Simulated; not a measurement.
**Run report: Bi2Te3, single-point calculation**

The run: single-point calculation of Bi2Te3 (R-3m, 5 atoms in the cell). Method and program: DFT PBE, scalar-relativistic, plane waves, PAW, no spin polarisation.

The structure derives from a Materials Project entry. It belongs to a series of runs on one base structure; here: band edges sought over the zone.

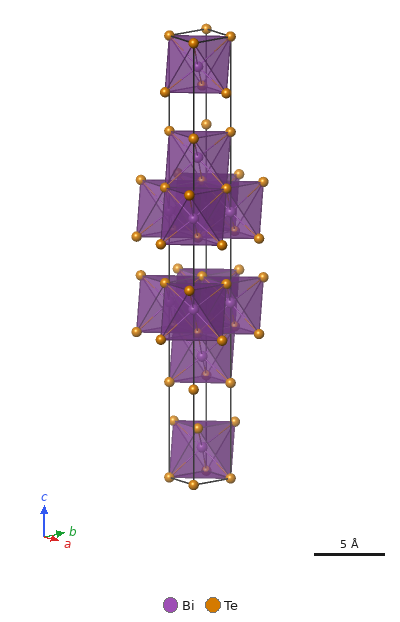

Figure 1. The input geometry (polyhedral view of the cell 3 times as large as that of the calculation, set on its symmetry axes, seen slightly off an axis; polyhedra are completed across the faces of the cell). An atom can appear more than once, as a periodic image.

Key numbers

- outcome: converged
- space group (tolerance 0.01 Å): R-3m (166)
- electrons treated: 78
- free energy: −45734.1788 eV
- Fermi energy: 8.134 eV
- gap on the k-point mesh: 0.54 eV
- gap on the band path: 0.54 eV
- pressure: 0.00 GPa
- largest force (length of the vector): 0.001 eV/Å
- hardware: 1 thread of Intel Xeon @ 2.50GHz (Skylake/Cascade Lake), 189 GiB of memory available, shared host
- wall time: 3.8 min
- peak memory: 1.2 GiB

Remarks

Spin–orbit coupling is left out, which matters for Bi.

The input
```yaml
crystal:
  lattice:
    - [2.2233074891, 1.2836271774, 10.7186592919]
    - [-2.2233074891, 1.2836271774, 10.7186592919]
    - [0.0, -2.5672543547, 10.7186592919]
  atoms:
    - { symbol: Bi, position: [0.6027709529, 0.6027709529, 0.6027709529] }
    - { symbol: Bi, position: [0.3972290471, 0.3972290471, 0.3972290471] }
    - { symbol: Te, position: [0.7840161398, 0.7840161398, 0.7840161398] }
    - { symbol: Te, position: [0.0, 0.0, 0.0] }
    - { symbol: Te, position: [0.2159838602, 0.2159838602, 0.2159838602] }
basis:
  ecutwfc: 420
kpoints:
  mp_grid: { grid: [12, 12, 12] }
  band_path: { path: [VBM, CBM], npoints: 2 }
hamiltonian:
  xc: pbe
scf:
  occupations: { method: gaussian, width: 0.02 }
output:
  forces: true
  stress: true
  eigenvalues: true
checkpoint:
  read: start.run
  write: ck
  compress: false
  write_wavefunctions: false
  write_every: 100000
```

Run as:
```bash
dft run input.yaml --threads 1 --pin off --max-ram 2560MiB --backend cpu --events-out ev --progress --plain --runs-dir out
```

The program's output
```
basis.fft_grid_basis auto: the FFT boxes are laid along the combinations [[1, 0, -1], [0, 1, -1], [0, 0, 1]] of the cell's own vectors, 4.447, 4.447 and 11.022 Å long. The dense box has 30×30×75 points. Along the cell's own vectors, as sized, it would have 75×75×75, 6.25 times as many. Of the 12 symmetry operations that the crystal satisfies within crystal.symmetry.tolerance (time reversal apart; of a slab, those that keep its plane) the dense box along the cell's own vectors carries 12, and the one as laid loses 8 of those. basis.fft_grid_basis: typed keeps the cell's own vectors: state it where this run's energies or levels are differenced outside the engine with another run's, or held beside a run that keeps those vectors.
Engine: dft, x86_64-unknown-linux-gnu
Pseudopotentials: kind: paw
Pseudopotential: Bi, paw, valence charge 15, recommended cutoff 420 eV (normal), Bi.paw
Pseudopotential: Te, paw, valence charge 16, recommended cutoff 420 eV (normal), Te.paw
Functional definition: PBE
  parameter kappa = 0.804
  parameter beta = 0.06672455060314922
  exchange = pbe_x(kappa = kappa, mu = beta*pi^2/3)
  correlation = pbe_c(beta = beta)
Crystal: 5 atoms, lattice volume = 183.540 Å³
Basis set: ecut = 420 eV, 3605 PW (Γ), FFT grids on a1−a3, a2−a3, a3, exchange–correlation on 60×60×150 points (8 copies of the dense FFT grid, shifted against one another)
Bands: 47, of which v1, the nominal top of the filled ones, is band 39 counted from 1 (38 counted from 0)
Symmetry: 12 space group operations
Space group: R-3m (ITA 166), of the structure as read, at distance tolerance 5.7e-5 Å
k-points: 189 of 1728
Non-local potential: Bi, projectors of the file, l = 0: 2, l = 1: 2, l = 2: 2, l = 3: 2
Non-local potential: Te, projectors of the file, l = 0: 2, l = 1: 2, l = 2: 2, l = 3: 2
PAW form: soft (Blöchl's): semilocal exchange-correlation on the pseudo side does not see the compensation charge
PAW one-centre angular grid: Bi, 590 points (default); XC on 64 Gauss nodes
PAW one-centre angular grid: Te, 590 points (default); XC on 64 Gauss nodes
Initial density: read from a saved state, or passed on in memory by an earlier SCF of this step, an earlier step, the calling program or the single point that the run made first
Stability of the state it starts from, as read at its close in the unpolarized treatment: not read negative (Ritz values of 1 − χ₀K, real part plus size of imaginary part, from 1.0 to 1.1, by its mixing steps under the symmetry group of the SCF that read it)
Initial wavefunctions: pseudopotential atomic-orbital guess
Functional: x = pbe(κ = 0.804, μ = 0.2195149727645171), c = pbe(β = 0.06672455060314922)
iter 1 solved again at ethr=3.53e-7 eV; its pass at ethr=3.10e-3 eV (dr2=2.75e-4 eV) is discarded
SCF iter   1: F=—  HF=-45734.178715 eV  |F-HF|=—  |Δ(HF+E_count)|=         —  Δρ=1.49e-6  dr2=2.33e-9  ethr=3.53e-7  ⟨swp⟩=3.8  Hψ=63948  notcnv=0
eigensolver tolerance schedule: the retry pair's looser diagonalisation over-reported the residual by 118233.47 of it (diagonalisation noise at an unbounded share of the residual, at the tolerance the schedule requests for it); recorded, not acted on — ethr = c·dr2/N_el stays at c = 1.0e-1
preconditioner: auto → Resta (q_TF=auto, 2.366 Å⁻¹)  ε∞=4.1  [insulator: Δε(μ)=0.544 eV  Ē_g=8.249 eV  σ=0.020 eV  W_gap=1.00  n_scr=44 (ndim 8)  ℏωp=14.5 eV  f_vac=0.039  D(μ)=0.00/eV (n_scr^D=0)  ε∞_Penn≈4.1]
SCF iter   2: F=—  HF=-45734.178834 eV  |F-HF|=—  |Δ(HF+E_count)|=   1.19e-4  Δρ=8.71e-7  dr2=8.76e-10  ethr=2.99e-12  ⟨swp⟩=9.0  Hψ=50747  notcnv=0
SCF iter   3: F=-45734.178834 eV  HF=-45734.178834 eV  |F-HF|=4.00e-10  |Δ(HF+E_count)|=  4.58e-10  Δρ=5.44e-7  dr2=3.23e-10  ethr=1.12e-12  ⟨swp⟩=1.0  Hψ=25893  notcnv=0
SCF 1 converged in 3 iterations: F = -45734.178834 eV  dr2 = 3.23e-10
  greatest PAW one-centre occupation: 0.998 electrons in one spin orbital (limit 2), on the Te atom at site 4 (counted from 0), in its partial waves of l = 2
NSCF: frozen V_eff on 32 k-points
NSCF: frozen V_eff on 32 k-points
NSCF: frozen V_eff on 32 k-points
NSCF: frozen V_eff on 32 k-points
NSCF: frozen V_eff on 4 k-points
NSCF: frozen V_eff on 14 k-points
NSCF: frozen V_eff on 25 k-points
NSCF: frozen V_eff on 17 k-points
NSCF: frozen V_eff on 12 k-points
NSCF: frozen V_eff on 3 k-points
NSCF: frozen V_eff on 3 k-points
SCF converged after 3 iterations
Free energy (F): -45734.178834 eV
Harris-Foulkes:  -45734.178834 eV  (|F-HF|=4.00e-10)
Internal energy: -45734.178834 eV  (E = F + TS)
E sigma→0 (E₀):  -45734.178834 eV
Fermi energy:    8.134444 eV
--- Per-component energies (eV) ---
  E_band       = -1073.522931
  E_kinetic    = 1141.544720
  E_local      = -7488.586556  (includes V_loc(G=0)·N_el)
  E_nonlocal   = 191.636905
  E_hartree    = 3696.769013
  E_xc         = -675.009146
  E_vxc        = -599.848031  (∫ρ·V_xc dr)
  E_paw        = -35312.597575  (= ΣΔE_a)
  E_vpaw       = -1711.805386  (= ΣTr[D̂ρ^β])
  E_aug_tail   = -0.001423  (compensation charges beyond the density's cutoff)
  E_ewald      = -7287.934772
  E_smearing   = -0.000000  (= −TS)
  E_closure    = 0.000000  (closes the sum)
  Σ components = -45734.178834   (vs F -45734.178834, Δ=0.00e0)
--- Forces (eV/Å), atoms counted from 1 ---
  atom   1  Bi    -0.00000000    -0.00000000    -0.00100239
  atom   2  Bi     0.00000000     0.00000000     0.00100239
  atom   3  Te    -0.00000000    -0.00000000    -0.00122630
  atom   4  Te     0.00000000     0.00000000     0.00000000
  atom   5  Te     0.00000000     0.00000000     0.00122630
  max |Σ_I F_I| component: 2.17e-19 eV/Å
--- Stress (GPa, compression-positive) ---
        0.000621       0.000000      -0.000000
        0.000000       0.000621      -0.000000
       -0.000000      -0.000000      -0.001705
  P = ⅓ Tr σ = -0.0002 GPa (-0.002 kbar)
--- Band table (eV; the first three rows and the last of 189) ---
  k-point 0: bands = ["-28.4213", "-28.4213", "-28.4211", "-28.4211", "-28.4082", "-28.4082", "-28.4072", "-28.4072", "-28.4020", "-28.4020", "-28.2802", "-28.2734", "-28.2734", "-28.2442", "-28.2442", "-15.0554", "-15.0554", "-15.0540", "-15.0540", "-15.0489", "-15.0479", "-15.0452", "-15.0452", "-15.0441", "-15.0441", "-4.8921", "-4.3440", "-2.8698", "-0.8490", "-0.1362", "6.0978", "6.1382", "6.4637", "6.4637", "6.6073", "6.6073", "7.2800", "7.2800", "7.8622", "8.4067", "8.9873", "8.9873", "9.9396", "10.1419", "10.1419", "13.1063", "14.0124"]
  k-point 1: bands = ["-28.4213", "-28.4212", "-28.4211", "-28.4210", "-28.4083", "-28.4082", "-28.4073", "-28.4072", "-28.4020", "-28.4020", "-28.2801", "-28.2735", "-28.2735", "-28.2442", "-28.2441", "-15.0558", "-15.0547", "-15.0544", "-15.0533", "-15.0485", "-15.0475", "-15.0456", "-15.0453", "-15.0444", "-15.0440", "-4.8345", "-4.2925", "-2.8346", "-0.8851", "-0.2088", "5.6652", "5.7319", "6.2214", "6.5609", "6.6441", "6.7816", "7.0676", "7.2210", "7.5906", "8.8653", "9.2029", "9.2960", "9.9182", "10.1596", "10.2531", "13.0834", "13.4447"]
  k-point 2: bands = ["-28.4213", "-28.4211", "-28.4211", "-28.4208", "-28.4083", "-28.4083", "-28.4074", "-28.4072", "-28.4019", "-28.4019", "-28.2801", "-28.2735", "-28.2735", "-28.2442", "-28.2439", "-15.0571", "-15.0556", "-15.0530", "-15.0516", "-15.0477", "-15.0467", "-15.0460", "-15.0452", "-15.0449", "-15.0438", "-4.6636", "-4.1417", "-2.7352", "-1.0092", "-0.4202", "5.0303", "5.2609", "5.7808", "5.8754", "6.3968", "6.9401", "7.0285", "7.2275", "7.5023", "9.2071", "9.4322", "9.5605", "10.1307", "10.2955", "10.9264", "12.5956", "13.3779"]
  k-point 188: bands = ["-28.4213", "-28.4213", "-28.4211", "-28.4211", "-28.4082", "-28.4082", "-28.4073", "-28.4073", "-28.4020", "-28.4020", "-28.2802", "-28.2735", "-28.2735", "-28.2442", "-28.2442", "-15.0554", "-15.0554", "-15.0540", "-15.0540", "-15.0489", "-15.0479", "-15.0453", "-15.0453", "-15.0441", "-15.0441", "-4.8364", "-4.4591", "-2.6740", "-1.2415", "0.1570", "5.6633", "6.4187", "6.4187", "6.6265", "6.7164", "6.7164", "7.1677", "7.1677", "7.6047", "8.6721", "9.2037", "9.2037", "9.8116", "9.9254", "9.9254", "13.1480", "13.9032"]
```

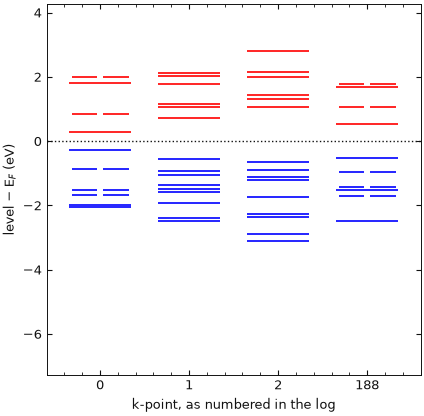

Figure 2. Kohn–Sham levels near the Fermi level (dotted) at the few k-points that the log prints; levels within 0.02 eV of each other stand side by side. Among these points the highest filled and lowest empty levels are 0.54 eV apart, which is the gap on the mesh.
